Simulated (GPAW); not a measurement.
# Bands of LiBr along high-symmetry lines

LiBr in the cubic space group Fm3̄m, a = 5.501 Å. The plot shows bands computed with PBE in GPAW (a plane-wave cutoff of 600 eV). Dots are the computed points. Zero is the top of the valence band.

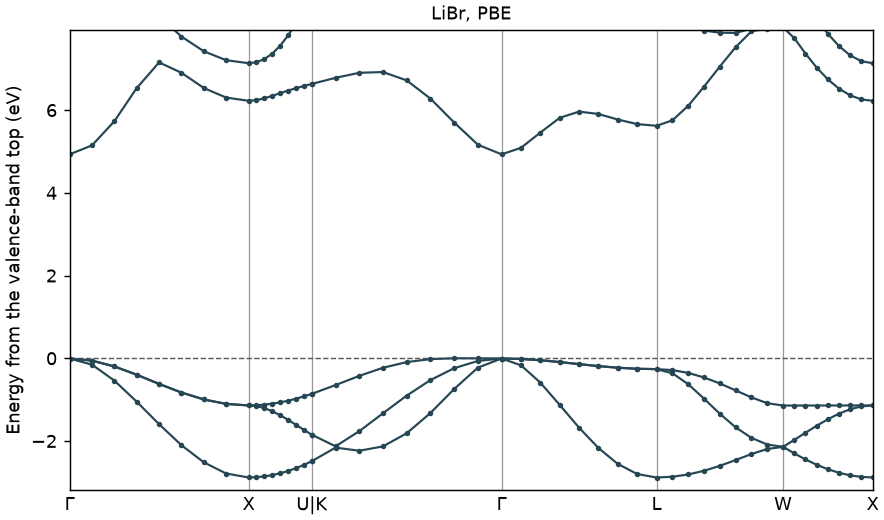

On the lines shown, the highest filled state is between Γ and K (about 25 % of the way from Γ), the lowest empty one at Γ. The gap is 4.93 eV, only 6 meV less than the smallest vertical one. The uppermost set of filled bands, three in number, spans 2.9 eV on these lines. Gaps from PBE tend to fall short of measured ones, often by a third or more. Spin–orbit coupling isn't included.

Wall times in the study that this comes from, which may hold more runs than are used here (GPAW, PBE, LiBr, 2 atoms, cutoff 600 eV), all on 4 MPI ranks of Intel Xeon 6975P-C (Granite Rapids), shared host:

| run | k-mesh | wall time |
| --- | --- | --- |
| SCF | 8×8×8 | 4.4 s |
| bands | – | 4.7 s |

Each time is that of one step. Some steps read the files of earlier runs, which need not all be listed here.
